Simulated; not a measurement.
**TiAl: a frozen normal mode**

The task, for TiAl: trace the energy along mode 5.

Computed with an electronic-structure code (DFT PBE, scalar-relativistic, plane waves, PAW, unless a step's input says otherwise).

4 further runs of the same task are left out: 1 that didn't finish, 3 set aside as unsound or not needed.

## (1) The system as given

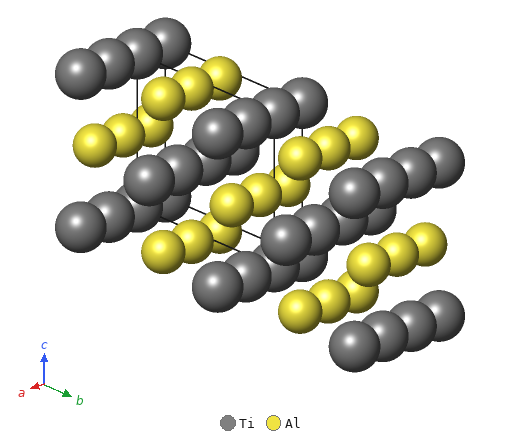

The starting structure, seen slightly off an axis (titanium grey, aluminium yellow). 3×2×1 cells are drawn. Atoms on the faces are drawn again on the opposite ones.

Coordinates:

```cif
data_structure
_symmetry_space_group_name_H-M 'P4/mmm'
_symmetry_Int_Tables_number 123
_cell_length_a 2.8221
_cell_length_b 2.8221
_cell_length_c 4.0768
_cell_angle_alpha 90.000
_cell_angle_beta 90.000
_cell_angle_gamma 90.000
_cell_volume 32.47
loop_
_atom_site_label
_atom_site_type_symbol
_atom_site_symmetry_multiplicity
_atom_site_Wyckoff_symbol
_atom_site_fract_x
_atom_site_fract_y
_atom_site_fract_z
_atom_site_occupancy
Ti1 Ti 1 a 0.00000 0.00000 0.00000 1
Al1 Al 1 d 0.50000 0.50000 0.50000 1
```

It is built from the cell relaxed beforehand with the same method (16.23 Å³/atom).

## (2) The reference cell

The cell is repeated 2 times, 4 atoms in all. The reference gives a free energy of -6075.9797 eV, pressure 0.03 GPa, largest force 0.000 eV/Å and gap on the mesh none (metal). It was computed beforehand with the settings of the runs below.

## (3) Setting up a frozen normal mode

Mode 5 of the phonon run on this cell, counted from the lowest, is frozen in: each atom moves by x times its row below, so x is the largest displacement.

```
atom      ux     uy     uz
 Ti1  -1.000  0.000  0.000
 Ti2   1.000  0.000  0.000
 Al3   0.000  0.000  0.000
 Al4   0.000  0.000  0.000
```

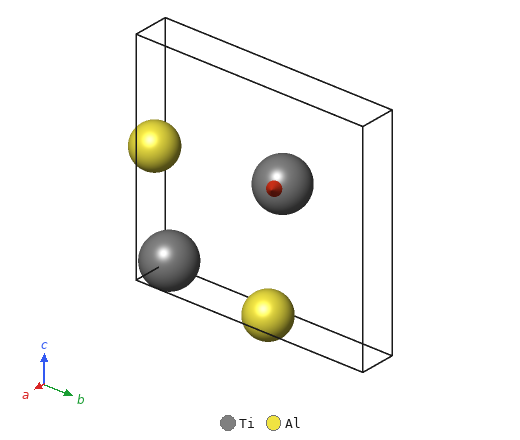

The mode's pattern as arrows, enlarged. Each atom of the cell is drawn once.

## (4) Point x = -0.120 Å

input.yaml

```yaml
crystal:
  lattice:
    - [-2.8220914054, 0.0, 0.0]
    - [0.0, 2.8220914054, 4.076765125]
    - [0.0, 2.8220914054, -4.076765125]
  atoms:
    - { symbol: Ti, position: [0.957478344, 0.5, 0.5] }
    - { symbol: Ti, position: [1.042521656, 0.0, 0.0] }
    - { symbol: Al, position: [0.5, 0.5, 0.0] }
    - { symbol: Al, position: [0.5, 0.0, 0.5] }
basis:
  ecutwfc: 420
kpoints:
  mp_grid: { grid: [22, 14, 14] }
hamiltonian:
  xc: pbe
scf:
  occupations: { method: gaussian, width: 0.15 }
output:
  forces: true
  stress: true
  eigenvalues: true
```

Command:

```bash
> dft run input.yaml --threads 2 --pin off --max-ram 5120MiB --backend cpu --events-out ev --progress --plain --runs-dir out
```

Output (excerpt; [...] marks lines left out):

```text
Warning: RAYON_NUM_THREADS=2 ignored (pool sized by the plan → 2); use --threads N
[...]
Pseudopotentials: kind: paw
Pseudopotential: Ti, paw, valence charge 12, recommended cutoff 420 eV (normal), Ti.paw
Pseudopotential: Al, paw, valence charge 3, recommended cutoff 420 eV (normal), Al.paw
Functional definition: PBE
[...]
Crystal: 4 atoms, lattice volume = 64.936 Å³
Basis set: ecut = 420 eV, 1289 PW (Γ), exchange–correlation on 40×72×72 points (8 copies of the dense FFT grid, shifted against one another)
Bands: 19, of which v1, the nominal top of the filled ones, is band 15 counted from 1 (14 counted from 0)
Symmetry: 8 space group operations
Space group: Cmme (ITA 67), of the structure as read, at distance tolerance 4.0e-5 Å
k-points: 684 of 4312
[...]
SCF iter   1: F=—  HF=-6075.914883 eV  |F-HF|=—  |Δ(HF+E_count)|=         —  Δρ=3.52e-3  dr2=6.65e-3  ethr=1.77e-3  ⟨swp⟩=5.3  Hψ=60972  notcnv=0
[...]
SCF iter   6: F=-6075.914031 eV  HF=-6075.914031 eV  |F-HF|=2.44e-9  |Δ(HF+E_count)|=   2.91e-8  Δρ=3.10e-6  dr2=5.65e-9  ethr=3.11e-10  ⟨swp⟩=2.3  Hψ=47687  notcnv=0
the search or the solves at the SCF's close seem to have found levels that the self-consistency loop had missed (the run counts 1). By its estimate they hold under 1e-12 electrons; where the run keeps them, the occupations were computed again with them
[...]
SCF converged after 6 iterations
Free energy (F): -6075.914031 eV
[...]
E sigma→0 (E₀):  -6075.893109 eV
Entropy (-TS):   -0.041844 eV (-10.461 meV/atom)
Fermi energy:    10.970508 eV
[...]
--- Forces (eV/Å), atoms counted from 1 ---
  atom   1  Ti    -0.54433774     0.00000000     0.00000000
  atom   2  Ti     0.54433774     0.00000000     0.00000000
  atom   3  Al     0.00000000     0.00000000     0.00000000
  atom   4  Al     0.00000000     0.00000000     0.00000000
[...]
--- Stress (GPa, compression-positive) ---
       -0.150828       0.000000       0.000000
        0.000000       0.338126       0.000000
        0.000000       0.000000       0.674051
  P = ⅓ Tr σ = 0.2871 GPa (2.871 kbar)
--- Band table (eV; the first three rows and the last of 684) ---
  k-point 0: bands = ["-45.6323", "-45.5754", "-22.0651", "-22.0391", "-21.9946", "-21.6058", "-21.5869", "-21.5506", "1.9361", "6.0566", "8.0298", "9.1021", "9.7420", "9.8191", "10.2000", "10.5778", "12.2948", "12.8589", "13.0927"]
[...]
```

Wall time 70 s (2 threads of Intel Xeon at 2.50GHz (Skylake/Cascade Lake), shared host); peak memory 0.9 GiB.

## (5) Changed: mp_grid.grid [18, 11, 11], hubbard.sites [{species: Ti, l: d, u_eff: 1.0}], hubbard.double_counting fll, lower_state_search standard

input.yaml: that of step 4 with these lines changed.

```diff
@@ -13,10 +13,12 @@
 kpoints:
-  mp_grid: { grid: [22, 14, 14] }
+  mp_grid: { grid: [18, 11, 11] }
 hamiltonian:
   xc: pbe
+  hubbard: { sites: [{ species: Ti, l: d, u_eff: 1.0 }], double_counting: fll }
 scf:
   occupations: { method: gaussian, width: 0.15 }
+  lower_state_search: standard
 output:
   forces: true
+  eigenvalues: true
   stress: true
-  eigenvalues: true
```

Command:

```bash
> dft run input.yaml --threads 2 --pin off --max-ram 5120MiB --backend cpu --events-out ev --progress --plain --runs-dir out
```

Output (excerpt; [...] marks lines left out):

```text
Warning: RAYON_NUM_THREADS=2 ignored (pool sized by the plan → 2); use --threads N
Ti: projections on atomic orbitals take those of the free atom [Ne] 3s2 3p6 3d2 4s2, of charge +0.00 (hamiltonian.pseudopotentials.projection_atoms); the dataset's partial waves leave at most 4.1e-7 of an orbital's norm unspanned inside its sphere
Al: projections on atomic orbitals take those of the free atom [Ne] 3s2 3p1, of charge +0.00 (hamiltonian.pseudopotentials.projection_atoms); the dataset's partial waves leave at most 3.3e-8 of an orbital's norm unspanned inside its sphere
[...]
Pseudopotentials: kind: paw
Pseudopotential: Ti, paw, valence charge 12, recommended cutoff 420 eV (normal), Ti.paw
Pseudopotential: Al, paw, valence charge 3, recommended cutoff 420 eV (normal), Al.paw
Functional definition: PBE
[...]
Crystal: 4 atoms, lattice volume = 64.936 Å³
[...]
SCF converged after 8 iterations
Free energy (F): -6073.877628 eV
[...]
E sigma→0 (E₀):  -6073.858145 eV
Entropy (-TS):   -0.038965 eV (-9.741 meV/atom)
Fermi energy:    11.039406 eV
[...]
--- Forces (eV/Å), atoms counted from 1 ---
  atom   1  Ti    -0.57025200     0.00000000     0.00000000
  atom   2  Ti     0.57025200     0.00000000     0.00000000
  atom   3  Al     0.00000000     0.00000000     0.00000000
  atom   4  Al     0.00000000     0.00000000     0.00000000
[...]
--- Stress (GPa, compression-positive) ---
        0.763246       0.000000       0.000000
        0.000000       1.307568       0.000000
        0.000000       0.000000       1.889239
  P = ⅓ Tr σ = 1.3200 GPa (13.200 kbar)
--- Band table (eV; the first three rows and the last of 360) ---
  k-point 0: bands = ["-45.7619", "-45.7056", "-22.1916", "-22.1707", "-22.1476", "-21.7143", "-21.6949", "-21.6589", "1.9504", "6.1560", "8.0422", "9.2409", "9.7289", "9.8177", "10.1759", "10.5801", "12.4116", "13.0753", "13.2017"]
[...]
Occupation matrices written to <dir>
```

Run time: 72 s. Hardware: 2 threads of Intel Xeon at 2.50GHz (Skylake/Cascade Lake), shared host; peak memory 1 GiB.

```csv
run,ending,energy change,pressure (GPa),gap (eV),force (eV/Å),cycles,time
step 4,converged,0,0.3,0.00,0.54,6,70 s
variant,converged,+509.1 meV/atom (U changed: no physical gain or loss),1.3,0.00,0.57,8,72 s
```

Changing the k-point mesh, Hubbard U and search for lower states moves the energy by +509.1 meV/atom, and the pressure goes from 0.3 to 1.3 GPa and the largest force goes from 0.54 to 0.57 eV/Å. The U term adds an energy of its own, so the shift says nothing about which run is better.

## (6) At x = 0.090 Å

input.yaml: that of step 4 with these lines changed.

```diff
@@ -6,4 +6,4 @@
   atoms:
-    - { symbol: Ti, position: [0.957478344, 0.5, 0.5] }
-    - { symbol: Ti, position: [1.042521656, 0.0, 0.0] }
+    - { symbol: Ti, position: [1.031891242, 0.5, 0.5] }
+    - { symbol: Ti, position: [0.968108758, 0.0, 0.0] }
     - { symbol: Al, position: [0.5, 0.5, 0.0] }
@@ -22 +22,5 @@
   eigenvalues: true
+  write_density: true
+  write_potential: true
+  elf: true
+  volumetric_format: npy
```

Command:

```bash
> dft run input.yaml --threads 2 --pin off --max-ram 5120MiB --backend cpu --events-out ev --progress --plain --runs-dir out
```

Output (excerpt; [...] marks lines left out):

```text
[...]
SCF converged after 6 iterations
Free energy (F): -6075.942673 eV
[...]
E sigma→0 (E₀):  -6075.921813 eV
Entropy (-TS):   -0.041719 eV (-10.430 meV/atom)
Fermi energy:    10.972732 eV
[...]
--- Forces (eV/Å), atoms counted from 1 ---
  atom   1  Ti     0.41001477     0.00000000     0.00000000
  atom   2  Ti    -0.41001477     0.00000000     0.00000000
  atom   3  Al     0.00000000     0.00000000     0.00000000
  atom   4  Al     0.00000000     0.00000000    -0.00000000
[...]
--- Stress (GPa, compression-positive) ---
       -0.048125       0.000000       0.000000
        0.000000       0.214122       0.000000
        0.000000       0.000000       0.361088
  P = ⅓ Tr σ = 0.1757 GPa (1.757 kbar)
--- Band table (eV; the first three rows and the last of 684) ---
  k-point 0: bands = ["-45.6305", "-45.5727", "-22.0656", "-22.0351", "-21.9900", "-21.5995", "-21.5887", "-21.5497", "1.9365", "6.0574", "8.0309", "9.1021", "9.7563", "9.8203", "10.1682", "10.5794", "12.3122", "12.8196", "13.1109"]
[...]
```

Wall time 67 s (2 threads of Intel Xeon at 2.50GHz (Skylake/Cascade Lake), shared host); peak memory 0.88 GiB.

Axes a, b and c in the maps are those of this run's conventional cell (a, b, c = 5.644, 8.154, 2.822 Å).

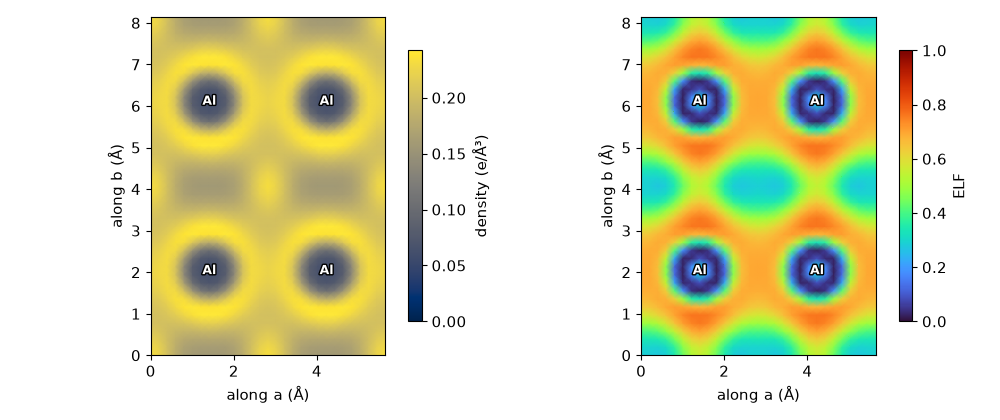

Density (left) and ELF (right) in a lattice plane of the grid's cell (edges 5.64 and 8.15 Å, at 0.500 of the third edge), which holds Al. Only atoms in the plane are labelled. Both are smooth fields of the valence electrons: close to the nuclei they are not physical.

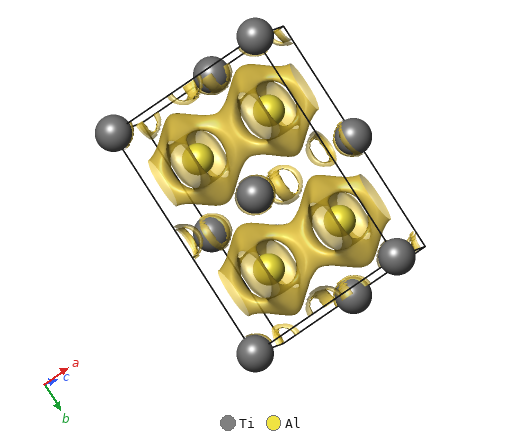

Surface of ELF = 0.64, drawn in one cell.

Outside the cores ELF peaks at 0.76 beside Al, off the lines to its neighbours, 1.1 Å from Al; 0.70 on the Al–Al line, 1.4 Å from Al.

## (7) At x = -0.060 Å

input.yaml: that of step 6 with these lines changed.

```diff
@@ -6,4 +6,4 @@
   atoms:
-    - { symbol: Ti, position: [1.031891242, 0.5, 0.5] }
-    - { symbol: Ti, position: [0.968108758, 0.0, 0.0] }
+    - { symbol: Ti, position: [0.978739172, 0.5, 0.5] }
+    - { symbol: Ti, position: [1.021260828, 0.0, 0.0] }
     - { symbol: Al, position: [0.5, 0.5, 0.0] }
@@ -22,5 +22 @@
   eigenvalues: true
-  write_density: true
-  write_potential: true
-  elf: true
-  volumetric_format: npy
```

Command:

```bash
> dft run input.yaml --threads 2 --pin off --max-ram 5120MiB --backend cpu --events-out ev --progress --plain --runs-dir out
```

Output (excerpt; [...] marks lines left out):

```text
[...]
SCF converged after 6 iterations
Free energy (F): -6075.963200 eV
[...]
E sigma→0 (E₀):  -6075.942382 eV
Entropy (-TS):   -0.041637 eV (-10.409 meV/atom)
Fermi energy:    10.974931 eV
[...]
--- Forces (eV/Å), atoms counted from 1 ---
  atom   1  Ti    -0.27404758     0.00000000     0.00000000
  atom   2  Ti     0.27404758     0.00000000     0.00000000
  atom   3  Al     0.00000000     0.00000000     0.00000000
  atom   4  Al     0.00000000     0.00000000    -0.00000000
[...]
--- Stress (GPa, compression-positive) ---
        0.019164       0.000000       0.000000
        0.000000       0.128608       0.000000
        0.000000       0.000000       0.138845
  P = ⅓ Tr σ = 0.0955 GPa (0.955 kbar)
--- Band table (eV; the first three rows and the last of 684) ---
  k-point 0: bands = ["-45.6293", "-45.5708", "-22.0662", "-22.0321", "-21.9865", "-21.5950", "-21.5901", "-21.5491", "1.9368", "6.0581", "8.0318", "9.1021", "9.7666", "9.8212", "10.1450", "10.5806", "12.3250", "12.7910", "13.1241"]
[...]
```

Wall time 70 s (2 threads of Intel Xeon at 2.50GHz (Skylake/Cascade Lake), shared host); peak memory 0.9 GiB.

[end of part 1 of 2]
